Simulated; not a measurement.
# How far exchange reaches in MnIr

MnIr (space group P4/mmm, No. 123), with a = 2.726 Å and c = 3.643 Å. The couplings belong to the antiferromagnetic state, computed with LDA (a plane-wave cutoff of 420 eV and 6 × 12 × 10 k-points for the magnetic cell of 4 atoms); the moments are 2.64 μB on Mn, counted near the atoms alone. They come from small turns of the moments, whose directions were held while everything else could respond. J is defined by E = −Σ J(ij) e(i)·e(j), with unit vectors along the moments and each pair counted twice, so positive values favour parallel moments.

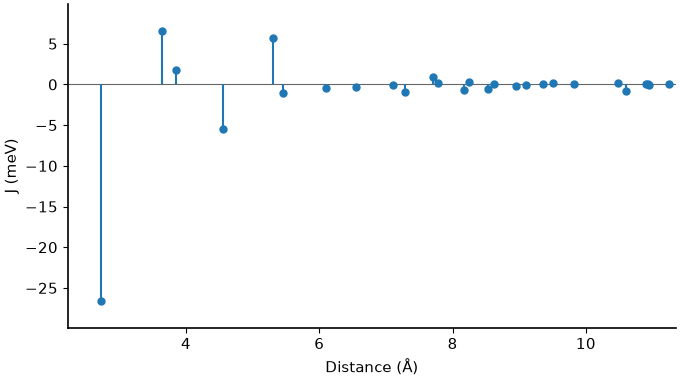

Pairs Mn–Mn at 2.73 Å (4 neighbours) have the strongest coupling: −26.6 meV, which favours antiparallel moments. The next strongest, 6.55 meV at 3.64 Å, favours parallel moments. No pair farther apart than 5.30 Å has more than a tenth of the largest coupling. As a check, the couplings were set against total energies of other collinear orders: the costliest of the three lies 251.7 meV a magnetic atom above this state in self-consistent runs, and 261.0 meV by the couplings. Whether the real crystal orders in this way isn't compared here.

The larger couplings, nearest first:

| pair | distance (Å) | neighbours | J (meV) |
| --- | --- | --- | --- |
| Mn–Mn | 2.73 | 4 | −26.6 |
| Mn–Mn | 3.64 | 2 | 6.55 |
| Mn–Mn | 3.85 | 4 | 1.79 |
| Mn–Mn | 4.55 | 8 | −5.44 |
| Mn–Mn | 5.30 | 8 | 5.69 |
| Mn–Mn | 5.45 | 4 | −1.08 |

Wall times of the underlying runs (LDA, spin-polarised, MnIr, 4 atoms, cutoff 420 eV), all on 2 threads of Arm Neoverse V1, shared host:

| run | k-mesh | wall time |
| --- | --- | --- |
| SCF | 12×12×12 | 16 s |
| SCF | 12×9×9 | 17 s |
| SCF | 12×6×10 | 13 s |
| SCF, exchange couplings and bands, from a saved state | 6×12×10 | 46 min |

Each time is that of one step. Some steps read the files of earlier runs, which need not all be listed here.
